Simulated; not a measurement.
## Run report: TaN, single-point calculation

- system: TaN (P-62m, 6 atoms in the cell)
- method: DFT PBE, scalar-relativistic, plane waves, PAW, spin-polarised

The structure derives from an entry of the Crystallography Open Database. It belongs to a series of runs on one base structure; here: the base's level on the hybrids' mesh. Figures and captions count atoms from 1; the log counts them from 0 in places.

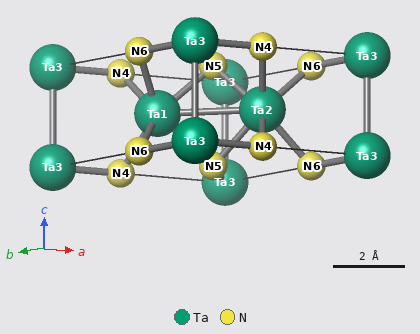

The structure as given in the input (ball-and-stick view of the cell of the calculation, seen at an oblique angle; atoms are numbered from 1 in the order of the input). An atom can appear more than once, as a periodic image.

**Input file**
```yaml
crystal:
  lattice:
    - [5.2015601197, 0.0, 0.0]
    - [-2.6007800598, 4.504683203, 0.0]
    - [0.0, 0.0, 2.9047797674]
  atoms:
    - { symbol: Ta, position: [0.3333333333, 0.6666666667, 0.5], spin: 0.05 }
    - { symbol: Ta, position: [0.6666666667, 0.3333333333, 0.5], spin: 0.05 }
    - { symbol: Ta, position: [0.0, 0.0, 0.0], spin: -0.05 }
    - { symbol: "N", position: [0.3930320161, 0.0, 0.0] }
    - { symbol: "N", position: [0.6069679839, 0.6069679839, 0.0] }
    - { symbol: "N", position: [0.0, 0.3930320161, 0.0] }
basis:
  ecutwfc: 420
  ecutrho_ratio: 4
kpoints:
  mp_grid: { grid: [4, 4, 6] }
hamiltonian:
  xc: pbe
scf:
  occupations: { method: gaussian, width: 0.05 }
  lower_state_search: "off"
output:
  forces: true
  stress: true
  eigenvalues: true
  populations: true
  write_density: true
  write_potential: true
  elf: true
  volumetric_format: npy
magnetization:
  spin_polarized: true
checkpoint:
  read: start.run
  write: ck
  compress: false
  write_wavefunctions: false
  write_every: 100000
```

Run on 4 threads of Arm Neoverse V2, 24 GiB of memory available, shared host.

Launched with:
```bash
dft run input.yaml --threads 4 --pin off --max-ram 8192MiB --backend cpu --events-out ev --progress --plain --runs-dir out
```

**The program's output**
```
Engine: dft, aarch64-unknown-linux-gnu
Pseudopotentials: kind: paw
Pseudopotential: Ta, paw, valence charge 13, recommended cutoff 420 eV (normal), Ta.paw
Pseudopotential: N, paw, valence charge 5, recommended cutoff 420 eV (normal), N.paw
Functional definition: PBE
  parameter kappa = 0.804
  parameter beta = 0.06672455060314922
  exchange = pbe_x(kappa = kappa, mu = beta*pi^2/3)
  correlation = pbe_c(beta = beta)
Crystal: 6 atoms, lattice volume = 68.063 Å³
Basis set: ecut = 420 eV, 1287 PW (Γ), exchange–correlation on 72×72×40 points (8 copies of the dense FFT grid, shifted against one another)
Bands: 34, of which v1, the nominal top of the filled ones, is band 27 counted from 1 (26 counted from 0)
Symmetry: 12 space group operations
Space group: P-62m (ITA 189), of the structure as read, at distance tolerance 4.1e-5 Å
Magnetic group: BNS 189.221 (UNI 1451), of the structure as read, at distance tolerance 4.1e-5 Å
k-points: 16 of 96 (time reversal used)
Non-local potential: Ta, projectors of the file, l = 0: 3, l = 1: 2, l = 2: 2, l = 3: 1
Non-local potential: N, projectors of the file, l = 0: 2, l = 1: 2, l = 2: 1
PAW form: soft (Blöchl's): semilocal exchange-correlation on the pseudo side does not see the compensation charge
PAW one-centre angular grid: Ta, 590 points (default); XC on 64 Gauss nodes
PAW one-centre angular grid: N, 110 points (default); XC on 64 Gauss nodes
Initial density: read from a saved state, or passed on in memory by an earlier SCF of this step, an earlier step, the calling program or the single point that the run made first
Starting moments: Σ|m| = 0.15 μB on 3 of 6 sites; this step starts from the density that it was given
Initial wavefunctions: pseudopotential atomic-orbital guess
Functional: x = pbe(κ = 0.804, μ = 0.2195149727645171), c = pbe(β = 0.06672455060314922)
iter 1 solved again at ethr=1.69e-6 eV; its pass at ethr=3.10e-3 eV (dr2=9.13e-4 eV) is discarded
SCF iter   1: F=—  HF=-30955.721091 eV  |F-HF|=—  |Δ(HF+E_count)|=         —  Δρ=6.04e-4 (↑6.04e-4 ↓6.04e-4)  dr2=8.94e-4  dr2_m=1.51e-14  M=0.000 μB ∫|m|=0.000 μB  β_m=0.30  ethr=1.69e-6  ⟨swp⟩=2.2  Hψ=6812  notcnv=0
preconditioner: auto → Resta (q_TF=auto, 2.625 Å⁻¹)  ε∞=7.4  [insulator: Δε(μ)=0.324 eV  Ē_g=9.770 eV  σ=0.050 eV  W_gap=0.50  n_scr=26 (ndim 8)  ℏωp=24.7 eV  f_vac=0.000  D(μ)=2.90/eV (n_scr^D=26)  ε∞_Penn≈7.4]
spin=Collinear: Resta preconditioning applied to the charge; magnetization (m = ρ↑ − ρ↓) channel mixes plain (no charge-response kernel on spin).
SCF iter   2: F=—  HF=-30955.720920 eV  |F-HF|=—  |Δ(HF+E_count)|=   1.71e-4  Δρ=4.32e-4 (↑4.32e-4 ↓4.32e-4)  dr2=4.65e-4  dr2_m=1.56e-14  M=0.000 μB ∫|m|=0.000 μB  β_m=0.65  ethr=1.66e-6  ⟨swp⟩=1.0  Hψ=1088  notcnv=0
SCF iter   3: F=—  HF=-30955.720731 eV  |F-HF|=—  |Δ(HF+E_count)|=   1.89e-4  Δρ=5.30e-5 (↑5.30e-5 ↓5.30e-5)  dr2=1.09e-5  dr2_m=3.68e-14  M=0.000 μB ∫|m|=0.000 μB  β_m=0.63  ethr=8.61e-7  ⟨swp⟩=2.4  Hψ=1762  notcnv=0
SCF iter   4: F=—  HF=-30955.720735 eV  |F-HF|=—  |Δ(HF+E_count)|=   4.47e-6  Δρ=2.18e-5 (↑2.18e-5 ↓2.18e-5)  dr2=7.34e-7  dr2_m=2.07e-14  M=0.000 μB ∫|m|=0.000 μB  β_m=0.81  ethr=2.01e-8  ⟨swp⟩=2.3  Hψ=1581  notcnv=0
SCF iter   5: F=—  HF=-30955.720735 eV  |F-HF|=—  |Δ(HF+E_count)|=   4.34e-8  Δρ=5.89e-6 (↑5.89e-6 ↓5.89e-6)  dr2=1.05e-7  dr2_m=7.84e-15  M=0.000 μB ∫|m|=0.000 μB  β_m=0.73  ethr=1.85e-10  ⟨swp⟩=10.0  Hψ=7102  notcnv=0
SCF iter   6: F=-30955.720735 eV  HF=-30955.720735 eV  |F-HF|=1.22e-9  |Δ(HF+E_count)|=   1.99e-8  Δρ=1.53e-6 (↑1.53e-6 ↓1.53e-6)  dr2=4.10e-9  dr2_m=2.88e-15  M=0.000 μB ∫|m|=0.000 μB  ethr=1.85e-10  ⟨swp⟩=8.0  Hψ=5816  notcnv=0
WARN: the starting moments were not kept: the SCF closed with an absolute magnetisation of 1.0e-7 μB, where they sum to 0.15 μB in size (3 sites). That is at most 0.1 of that sum. Measured as dr2_m measures the in/out step, that magnetisation stands 1.2e-15 eV from none, at or under the dr2_threshold of 1.0e-7 eV: it is no larger than a step whose dr2_m would equal this threshold. The system may hold no moment; this SCF shows only that its start led to no more than that. This SCF took its magnetisation from a saved state (the deck's checkpoint.read, a session's seed or a resume), or from the single point or search that the run made first, and not from the starting moments. Where the run's atoms have moved since that state, how it is taken is a key of its own (checkpoint.density_extrapolation: follow_atoms, where typed, takes the whole of its magnetisation to them with its atoms, but for some exceptions; the density_extrapolation keyword of a session's seed is the same key). To be rid of a resumed run's state, run its deck in a fresh run directory. To be rid of the state of a single point that the run made first, give starting moments in the input or, where a deck that gives them still makes one, type scf.lower_state_search: off. To try another start, run it without that state.
SCF 1 converged in 6 iterations: F = -30955.720735 eV  dr2 = 4.10e-9
  greatest PAW one-centre occupation: 1.000 electrons in one spin orbital (limit 2), on the Ta atom at site 2 (counted from 0), in its partial waves of l = 0
```

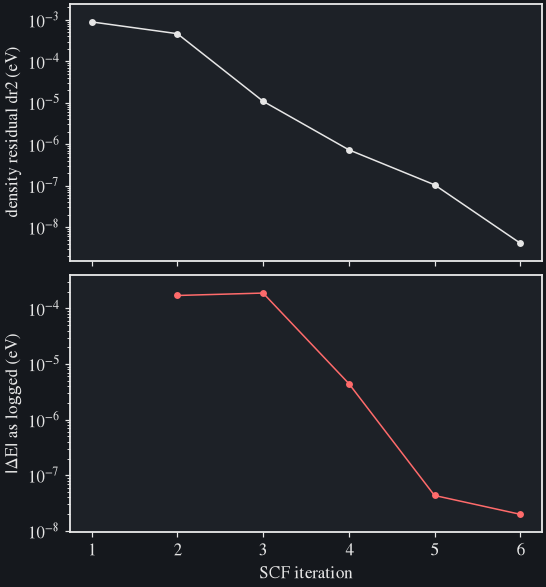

Convergence of the self-consistent field: density residual dr2 and size of the energy change against the SCF iteration. The residual falls at every step.

```
SCF converged after 6 iterations
Magnetization: 0.0000 μB (27.0000 up, 27.0000 down)
Absolute magnetization: 0.0000 μB (∫|ρ↑−ρ↓|, with the PAW one-centre terms)
Spin contamination: 0.0000 ħ² per cell (⟨S²⟩ above its minimum at these occupations)
Per-site moments (μB) at R_I (Å): [(3.122742532329759e-9, 0.89177342822025), (3.1227425384270764e-9, 0.8917734282202502), (2.5177293290025823e-8, 0.8433066100459073), (2.3330988002269434e-9, 0.8433066100459073), (2.3330986653172278e-9, 0.8433066100459073), (2.3330987512507498e-9, 0.8433066100459073)]
Free energy (F): -30955.720735 eV
Harris-Foulkes:  -30955.720735 eV  (|F-HF|=1.22e-9)
Internal energy: -30955.717084 eV  (E = F + TS)
E sigma→0 (E₀):  -30955.718910 eV
Entropy (-TS):   -0.003651 eV (-0.609 meV/atom)
Fermi energy:    19.796993 eV
--- Per-component energies (eV) ---
  E_band       = -217.852420
  E_kinetic    = 1498.948030
  E_local      = -2031.683585  (includes V_loc(G=0)·N_el)
  E_nonlocal   = 180.307699
  E_hartree    = 689.728920
  E_xc         = -839.324443
  E_vxc        = -846.383107  (∫ρ·V_xc dr)
  E_paw        = -25573.159699  (= ΣΔE_a)
  E_vpaw       = -398.499830  (= ΣTr[D̂ρ^β])
  E_aug_tail   = 0.000881  (compensation charges beyond the density's cutoff)
  E_ewald      = -4880.534886
  E_smearing   = -0.003651  (= −TS)
  E_closure    = -0.000000  (closes the sum)
  Σ components = -30955.720735   (vs F -30955.720735, Δ=0.00e0)
--- Forces (eV/Å), atoms counted from 1 ---
  atom   1  Ta     0.00000000    -0.00000000     0.00000000
  atom   2  Ta    -0.00000000     0.00000000     0.00000000
  atom   3  Ta    -0.00000000     0.00000000     0.00000000
  atom   4  N      0.01467415    -0.00000000     0.00000000
  atom   5  N     -0.00733708    -0.01270819     0.00000000
  atom   6  N     -0.00733708     0.01270819     0.00000000
  max |Σ_I F_I| component: 2.22e-16 eV/Å
--- Stress (GPa, compression-positive) ---
        4.681697       0.000000       0.000000
       -0.000000       4.681697       0.000000
        0.000000       0.000000       5.844167
  P = ⅓ Tr σ = 5.0692 GPa (50.692 kbar)
--- Band table (eV; the first three rows and the last of 32) ---
  k-point 0 ↑: bands = ["-49.6375", "-49.5931", "-48.9910", "-16.4614", "-16.4614", "-16.1088", "-16.1088", "-15.9140", "-15.8068", "-15.6644", "-15.6644", "-15.0251", "1.3880", "4.0760", "4.0760", "10.3625", "13.1571", "13.1571", "13.2560", "13.9985", "13.9985", "14.7022", "14.7022", "15.4756", "16.4025", "17.8021", "18.8038", "18.8038", "20.3689", "20.3689", "21.5273", "21.6605", "21.6605", "22.2337"]
  k-point 1 ↑: bands = ["-49.6260", "-49.5819", "-48.9810", "-16.4241", "-16.4241", "-16.1420", "-16.0695", "-16.0695", "-16.0106", "-15.6613", "-15.6613", "-15.2014", "1.8903", "3.9376", "3.9376", "11.2520", "12.6996", "12.6996", "13.4716", "13.8415", "13.8415", "14.4171", "14.5139", "14.5139", "17.3978", "18.0851", "18.0851", "18.9657", "21.1929", "21.1929", "21.7050", "21.7050", "21.9799", "22.7290"]
  k-point 2 ↑: bands = ["-49.6028", "-49.5597", "-48.9609", "-16.5734", "-16.3998", "-16.3483", "-16.3483", "-15.9834", "-15.9834", "-15.6619", "-15.6619", "-15.5401", "3.0067", "3.6401", "3.6401", "11.7377", "12.0365", "12.0365", "13.0272", "13.0272", "13.2277", "14.7841", "14.7841", "14.9926", "17.3813", "17.3813", "19.9498", "21.2985", "21.2985", "21.6317", "21.9806", "21.9806", "23.1664", "23.1664"]
  k-point 15 ↓: bands = ["-49.5770", "-49.5627", "-48.9509", "-16.7336", "-16.6582", "-16.3615", "-16.1946", "-16.0608", "-15.8961", "-15.6783", "-15.6607", "-15.6474", "3.2000", "3.7227", "3.8922", "11.1859", "12.0073", "12.0507", "12.2969", "12.7543", "13.4107", "13.5085", "15.6139", "15.6252", "16.6855", "17.6586", "18.2454", "21.7822", "21.8606", "21.9043", "22.1999", "22.9995", "23.6122", "23.8914"]
--- Löwdin populations: 6 sites ---
  site symbol       q [e]    m [muB]
     0     Ta     12.1372     0.0000
     1     Ta     12.1372     0.0000
     2     Ta     12.3888     0.0000
     3      N      5.6854     0.0000
     4      N      5.6854     0.0000
     5      N      5.6854     0.0000
  spilling = 0.005198 (of n_electrons = 54.000000)
```

**File populations.tsv**
```
# site	symbol	l	j	q_up	q_dn
# orbitals = lowdin
# n_electrons = 54.000000
# spilling = 0.005198
0	Ta	0_5S	-	0.976037	0.976037
0	Ta	0_6S	-	0.264386	0.264386
0	Ta	1_5P	-	2.992227	2.992227
0	Ta	2_5D	-	1.835941	1.835941
1	Ta	0_5S	-	0.976037	0.976037
1	Ta	0_6S	-	0.264386	0.264386
1	Ta	1_5P	-	2.992227	2.992227
1	Ta	2_5D	-	1.835941	1.835941
2	Ta	0_5S	-	0.979095	0.979095
2	Ta	0_6S	-	0.326104	0.326104
2	Ta	1_5P	-	2.989024	2.989024
2	Ta	2_5D	-	1.900167	1.900167
3	N	0_2S	-	0.733248	0.733248
3	N	1_2P	-	2.109445	2.109445
4	N	0_2S	-	0.733248	0.733248
4	N	1_2P	-	2.109445	2.109445
5	N	0_2S	-	0.733248	0.733248
5	N	1_2P	-	2.109445	2.109445
```

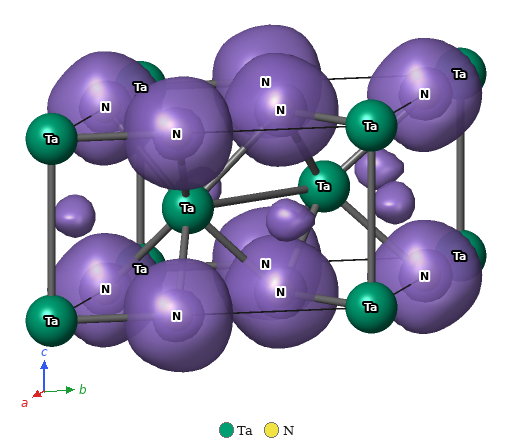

Isosurface of the ELF at 0.65 (purple), seen slightly off an axis. Core shells and regions of very low density are left out. Sticks mark near contacts. The outline is the cell set on symmetry axes. Along the contacts the grid gives the following. Ta–N (2.04 Å): the ELF is about 0.30 at the midpoint (no shared pair; the contact is polar). Ta–Ta (2.90 Å): the ELF is about 0.25 at the midpoint (no shared electron pair). In a PAW calculation such maps are meaningful between the atoms, not at the nuclei.

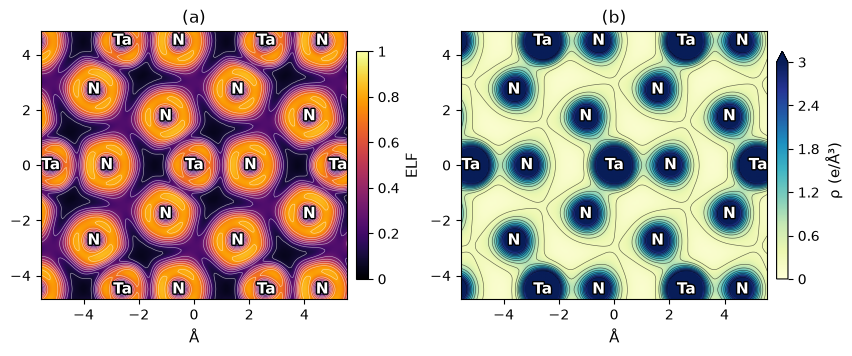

(a) ELF; (b) valence electron density on the (001) plane of the conventional cell. The section cuts through Ta and N sites. Ta–N (2.04 Å): ρ at the midpoint is about 0.86 e/Å³; the ELF is about 0.30 at the midpoint; a polar contact without a shared pair, in a metal. Away from the nuclei the density in this plane falls to 0.11 e/Å³ at its lowest. The strong features right at Ta lie inside the PAW spheres (semicore, d or f shells) and say nothing about bonding.

**Key numbers**

- outcome: converged
- space group (tolerance 0.01 Å): P-62m (189)
- electrons treated: 54
- free energy: −30955.7207 eV
- Fermi energy: 19.797 eV
- gap on the k-point mesh: none (metallic)
- net moment of the cell: 0.00 μB
- integrated absolute moment: 0.00 μB
- pressure: 5.07 GPa
- largest force (length of the vector): 0.015 eV/Å
- wall time: 2.5 s (CPU time 9.1 s)
- peak memory: 0.36 GiB

**Remarks**

The program warns: some starting moments were not kept. Spin–orbit coupling is left out, which matters for Ta. The cell is under a pressure of 5.1 GPa at this level, so it is not at its equilibrium volume.
